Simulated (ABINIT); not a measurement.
# A GW chain in ABINIT: Mg2Si (Fm-3m)

Wanted: ground state, empty states, screening and self-energy for Mg2Si (Fm-3m).

Main program and level: ABINIT 10.8.3; PBEsol and many-body steps on it, plane waves.

### 1. The starting structure

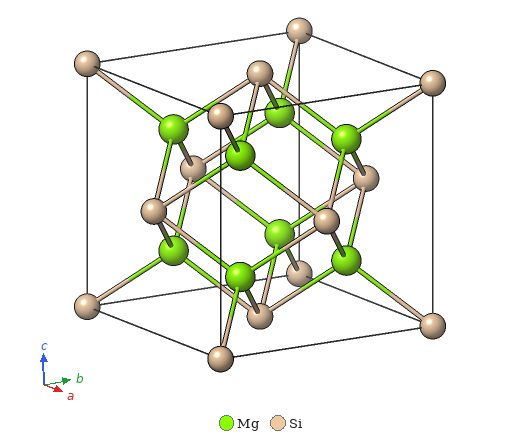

The cell as given, from a free direction (magnesium green, silicon light orange). This picture shows the conventional cell, with its axes. Some periodic images of atoms are drawn too.

The cell and positions come from the Crystallography Open Database and are kept as given unless a step says otherwise.

### 2. Ground state

This step: ABINIT 10.8.3; DFT, PBEsol, plane waves, norm-conserving pseudopotentials.

The ground-state density comes first.

run.abi reads:

```
acell 3*1.0 Angstrom
rprim 
  -0.000000000000 3.175000000000 3.175000000000
  3.175000000000 -0.000000000000 3.175000000000
  3.175000000000 3.175000000000 -0.000000000000
ntypat 2
znucl 12 14
natom 3
typat 1 1 2
xred 
  0.250000000000 0.250000000000 0.250000000000
  0.750000000000 0.750000000000 0.750000000000
  0.000000000000 0.000000000000 0.000000000000
pp_dirpath "pseudos"
pseudos "Mg.upf, Si.upf"
ecut 38
ngkpt 6 6 6
nshiftk 1
shiftk 0 0 0
kptopt 1
chksymbreak 0
nband 17
occopt 1
tolvrs 1e-10
nstep 60
prtwf 0
indata_prefix "in"
outdata_prefix "out"
tmpdata_prefix "tmp"
```

Launch:

```console
$ OMP_NUM_THREADS=1 mpirun -n 4 abinit run.abi > log
```

Numbers of over 12 decimals in the logs are rounded to 6 here.

The log of the run:

```text
.Version 10.8.3 of ABINIT. v10.8.2 released Aug 2026.

 Symmetries : space group Fm -3 m (#225); Bravais cF (face-center cubic)
================================================================================
 Values of the parameters that define the memory need of the present run
     intxc =       0    ionmov =       0      iscf =       7    lmnmax =       6
     lnmax =       6     mgfft =      48  mpssoang =       3    mqgrid =    3001
     natom =       3  nloc_mem =       1    nspden =       1   nspinor =       1
    nsppol =       1      nsym =      48    n1xccc =    2501    ntypat =       2
    occopt =       1   xclevel =       2
-    mband =          17        mffmem =           1         mkmem =           4
       mpw =        4852          nfft =      110592          nkpt =          16
================================================================================
  Rough estimation (10% accuracy) of disk space for files :
================================================================================

--------------------------------------------------------------------------------
------------- Echo of variables that govern the present computation ------------
--------------------------------------------------------------------------------
 -outvars: echo values of preprocessed input variables --------
            acell      1.8897261259E+00  1.8897261259E+00  1.8897261259E+00 Bohr

      chksymbreak           0
             ecut      3.80000000E+01 Hartree
-          fftalg         312

              ixc     -116133
              kpt      0.00000000E+00  0.00000000E+00  0.00000000E+00
                       1.66666667E-01  0.00000000E+00  0.00000000E+00
                       3.33333333E-01  0.00000000E+00  0.00000000E+00
                       5.00000000E-01  0.00000000E+00  0.00000000E+00
                       1.66666667E-01  1.66666667E-01  0.00000000E+00
                       3.33333333E-01  1.66666667E-01  0.00000000E+00
                       5.00000000E-01  1.66666667E-01  0.00000000E+00
                      -3.33333333E-01  1.66666667E-01  0.00000000E+00
                      -1.66666667E-01  1.66666667E-01  0.00000000E+00
   [... 5 further rows ...]
                      -3.33333333E-01  3.33333333E-01  1.66666667E-01
                      -3.33333333E-01  5.00000000E-01  1.66666667E-01
         kptrlatt        6    0    0      0    6    0      0    0    6
          kptrlen      5.09106738E+01
P           mkmem           4
            natom           3
            nband          17
            ngfft          48      48      48
             nkpt          16
            nstep          60
             nsym          48
           ntypat           2
              occ      2.000000  2.000000  2.000000  2.000000  2.000000  2.000000
                       2.000000  2.000000  2.000000  2.000000  2.000000  2.000000
                       0.000000  0.000000  0.000000  0.000000  0.000000
            prtwf           0
            rprim     -0.0000000000E+00  3.1750000000E+00  3.1750000000E+00
[...]
spgroup         225

           tolvrs      1.00000000E-10

             xred      2.5000000000E-01  2.5000000000E-01  2.5000000000E-01
[...]
znucl       12.00000   14.00000

================================================================================

 chkinp: Checking input parameters for consistency.

================================================================================
== DATASET  1 ==================================================================
-   mpi_nproc: 4, omp_nthreads: 1 (-1 if OMP is not activated)

--- !DatasetInfo
iteration_state: {dtset: 1, }
dimensions: {natom: 3, nkpt: 16, mband: 17, nsppol: 1, nspinor: 1, nspden: 1, mpw: 4852, }
cutoff_energies: {ecut:  38.0, pawecutdg:  -1.0, }
electrons: {nelect:   2.40000000E+01, charge:   0.00000000E+00, occopt:   1.00000000E+00, tsmear:   1.00000000E-02, }

 Real(R)+Recip(G) space primitive vectors, cartesian coordinates (Bohr,Bohr^-1):
 R(1)=  0.0000000  5.9998804  5.9998804  G(1)= -0.0833350  0.0833350  0.0833350
 R(2)=  5.9998804  0.0000000  5.9998804  G(2)=  0.0833350 -0.0833350  0.0833350
 R(3)=  5.9998804  5.9998804  0.0000000  G(3)=  0.0833350  0.0833350 -0.0833350
 Unit cell volume ucvol=  4.3197418E+02 bohr^3
 Angles (23,13,12)=  6.00000000E+01  6.00000000E+01  6.00000000E+01 degrees

 getcut: wavevector=  0.0000  0.0000  0.0000  ngfft=  48  48  48
         ecut(hartree)=     38.000   => boxcut(ratio)=   2.03858

--- Pseudopotential description ------------------------------------------------
- Mg Generated using ONCVPSP code by D. R. Hamann
- 12.00000  10.00000  180301                  znucl, zion, pspdat
12 -116133 1 -1 1510                          pspcod,pspxc,lmax,lloc,mmax
     nproj     2     2     0
  pspatm : epsatm=    9.18226799
         --- l  ekb(1:nproj) -->
[...]
pspatm: atomic psp has been read  and splines computed

- Si Generated using ONCVPSP code by D. R. Hamann
- 14.00000   4.00000  180301                  znucl, zion, pspdat
12 -116133 2 -1 1510                          pspcod,pspxc,lmax,lloc,mmax
     nproj     2     2     2
  pspatm : epsatm=    7.86468660
         --- l  ekb(1:nproj) -->
[...]
pspatm: atomic psp has been read  and splines computed

   6.29501342E+02                                ecore*ucvol(ha*bohr**3)
--------------------------------------------------------------------------------

_setup2: Arith. and geom. avg. npw (full set) are    4834.755    4834.745

================================================================================

--- !BeginCycle
iteration_state: {dtset: 1, }
solver: {iscf: 7, nstep: 60, nline: 4, wfoptalg: 0, }
tolerances: {tolvrs: 1.00E-10, }

     iter   Etot(hartree)      deltaE(h)  residm     vres2
 ETOT  1  -122.77397533372    -1.228E+02 2.413E-01 2.122E+02
 ETOT  2  -122.85838975783    -8.441E-02 4.897E-03 2.329E+00
 ETOT  3  -122.85865487314    -2.651E-04 7.822E-04 8.411E-02
 ETOT  4  -122.85866295869    -8.086E-06 3.728E-04 1.110E-02
 ETOT  5  -122.85866437765    -1.419E-06 8.233E-05 1.170E-03
 ETOT  6  -122.85866445034    -7.269E-08 2.176E-04 2.777E-05
 ETOT  7  -122.85866445167    -1.332E-09 3.638E-05 1.028E-07
 ETOT  8  -122.85866445170    -2.555E-11 8.426E-05 1.902E-09
 ETOT  9  -122.85866445169     7.262E-12 1.404E-05 2.258E-12

 At SCF step    9       vres2   =  2.26E-12 < tolvrs=  1.00E-10 =>converged.

 Cartesian components of stress tensor (hartree/bohr^3)
  sigma(1 1)=  4.11176041E-05  sigma(3 2)=  0.00000000E+00
  sigma(2 2)=  4.11176041E-05  sigma(3 1)=  0.00000000E+00
  sigma(3 3)=  4.11176041E-05  sigma(2 1)=  0.00000000E+00

--- !ResultsGS
iteration_state: {dtset: 1, }
comment   : Summary of ground state results
lattice_vectors:
- [ -0.0000000,   5.9998804,   5.9998804, ]
- [  5.9998804,  -0.0000000,   5.9998804, ]
- [  5.9998804,   5.9998804,  -0.0000000, ]
lattice_lengths: [   8.48511,    8.48511,    8.48511, ]
lattice_angles: [ 60.000,  60.000,  60.000, ] # degrees, (23, 13, 12)
lattice_volume:   4.3197418E+02
convergence: {deltae:  7.262E-12, res2:  2.258E-12, residm:  1.404E-05, diffor: null, }
etotal    :  -1.22858664E+02
entropy   :   0.00000000E+00
fermie    :   1.53005412E-01
cartesian_stress_tensor: # hartree/bohr^3
- [  4.11176041E-05,   0.00000000E+00,   0.00000000E+00, ]
- [  0.00000000E+00,   4.11176041E-05,   0.00000000E+00, ]
- [  0.00000000E+00,   0.00000000E+00,   4.11176041E-05, ]
pressure_GPa:  -1.2097E+00
xred      :
- [  2.5000E-01,   2.5000E-01,   2.5000E-01, Mg]
- [  7.5000E-01,   7.5000E-01,   7.5000E-01, Mg]
- [  0.0000E+00,   0.0000E+00,   0.0000E+00, Si]
cartesian_forces: # hartree/bohr
- [ -3.50611833E-31,  -4.67482444E-31,   8.18094276E-31, ]
- [  7.01223665E-31,  -1.16870611E-31,  -9.34964887E-31, ]
- [ -3.50611833E-31,   5.84353055E-31,   1.16870611E-31, ]
force_length_stats: {min:   6.91415858E-31, max:   1.17453510E-30, mean:   9.57103324E-31, }

 Integrated electronic density in atomic spheres:
 ------------------------------------------------
 Atom  Sphere_radius  Integrated_density
[...]
2        2.00000          8.29914757
    3        2.00000          1.73630171
================================================================================

 ----iterations are completed or convergence reached----

 Mean square residual over all n,k,spin=   11.201E-08; max=  14.041E-06
 reduced coordinates (array xred) for    3 atoms
       0.250000000000      0.250000000000      0.250000000000
       0.750000000000      0.750000000000      0.750000000000
       0.000000000000      0.000000000000      0.000000000000
 rms dE/dt=  4.4348E-30; max dE/dt=  1.0518E-29; dE/dt below (all hartree)
    1       0.000000000000     -0.000000000000      0.000000000000
    2       0.000000000000      0.000000000000     -0.000000000000
    3       0.000000000000      0.000000000000      0.000000000000

 cartesian coordinates (angstrom) at end:
    1      1.587500     1.587500     1.587500
    2      4.762500     4.762500     4.762500
    3      0.000000     0.000000     0.000000

 cartesian forces (hartree/bohr) at end:
    1     -0.000000    -0.000000     0.000000
    2      0.000000    -0.000000    -0.000000
    3     -0.000000     0.000000     0.000000
 frms,max,avg= 5.6453868E-31 9.3496489E-31   0.000E+00  0.000E+00  0.000E+00 h/b

 cartesian forces (eV/Angstrom) at end:
    1     -0.000000    -0.000000     0.000000
    2      0.000000    -0.000000    -0.000000
    3     -0.000000     0.000000     0.000000
 frms,max,avg= 2.9029746E-29 4.8077828E-29   0.000E+00  0.000E+00  0.000E+00 e/A
 length scales=  1.889726125908  1.889726125908  1.889726125908 bohr
              =  1.000000000000  1.000000000000  1.000000000000 angstroms
 prteigrs : about to open file out_EIG
 Fermi (or HOMO) energy (hartree) =   0.15301   Average Vxc (hartree)=  -0.33074
 Eigenvalues (hartree) for nkpt=  16  k points:
 kpt#   1, nband= 17, wtk=  0.00463, kpt=  0.0000  0.0000  0.0000 (reduced coord)
  -2.62712   -2.62700   -1.41310   -1.41310   -1.41310   -1.41256   -1.41256   -1.41256
  -0.18248    0.15301    0.15301    0.15301    0.21891    0.24613    0.24613    0.24613
   0.36072
 prteigrs : prtvol=0 or 1, do not print more k-points.

--- !EnergyTerms
iteration_state     : {dtset: 1, }
comment             : Components of total free energy in Hartree
kinetic             :  6.93069324672091E+01
hartree             :  4.61385663358134E+01
xc                  : -1.71236225166951E+01
Ewald energy        : -5.56922155105873E+01
psp_core            :  1.45726613863823E+00
local_psp           : -1.31308874150975E+02
non_local_psp       : -3.56367172150950E+01
total_energy        : -1.22858664451692E+02
total_energy_eV     : -3.34315457206036E+03
band_energy         : -2.73329295076803E+01

 Cartesian components of stress tensor (hartree/bohr^3)
  sigma(1 1)=  4.11176041E-05  sigma(3 2)=  0.00000000E+00
  sigma(2 2)=  4.11176041E-05  sigma(3 1)=  0.00000000E+00
  sigma(3 3)=  4.11176041E-05  sigma(2 1)=  0.00000000E+00

-Cartesian components of stress tensor (GPa)         [Pressure= -1.2097E+00 GPa]
- sigma(1 1)=  1.20972168E+00  sigma(3 2)=  0.00000000E+00
- sigma(2 2)=  1.20972168E+00  sigma(3 1)=  0.00000000E+00
- sigma(3 3)=  1.20972168E+00  sigma(2 1)=  0.00000000E+00

== END DATASET(S) ==============================================================
================================================================================

 -outvars: echo values of variables after computation  --------
           etotal     -1.2285866445E+02
            nband          17
             nkpt          16
          spgroup         225
 [... the other variables as echoed above ...]

 Calculation completed.
```

Wall time 9.3 s (4 MPI ranks of Arm Neoverse V2, shared host); peak memory 0.38 GiB; 37 s of CPU time.

This step gave:

```
total energy               : -3343.1546 eV
gap                        : 0.1200 eV
k of the valence top       : 0, 0, 0
k of the conduction bottom : 0.5, 0.5, 0
least direct gap           : 1.793 eV
pressure                   : -1.210 GPa
```

The gap is indirect, with the least direct gap 1.67 eV higher.

The cutoff was set for levels, not for stress, so the pressure can be off by some GPa.

(Continued in part 2 of 3.)

[Paths, hosts, dates, memory and timing lines, banners, echoed tables and standing remarks are left out of the program output.]

[Logs are printed without paths, hosts, clocks, repeated set-up lines and the standing remarks that a program may print on its own settings, such as how far it seeks lower states.]

[Runs of the session that timed out or met a known fault of the program may be left out.]

[Hosts, paths, dates, database ids (printed as entryN), source tags and the programs' standing remarks are cut or masked in the printed files.]

[G0W0 gaps are taken among the corrected bands and points alone; a level outside them can change the order at an edge.]

[Where the unnamed code stands beside ABINIT at settings called matched, ABINIT's density can come from a denser mesh and the files from another edition; pairs whose starting gaps differed by over 0.03 eV were left out, so agreement reads better than it is.]
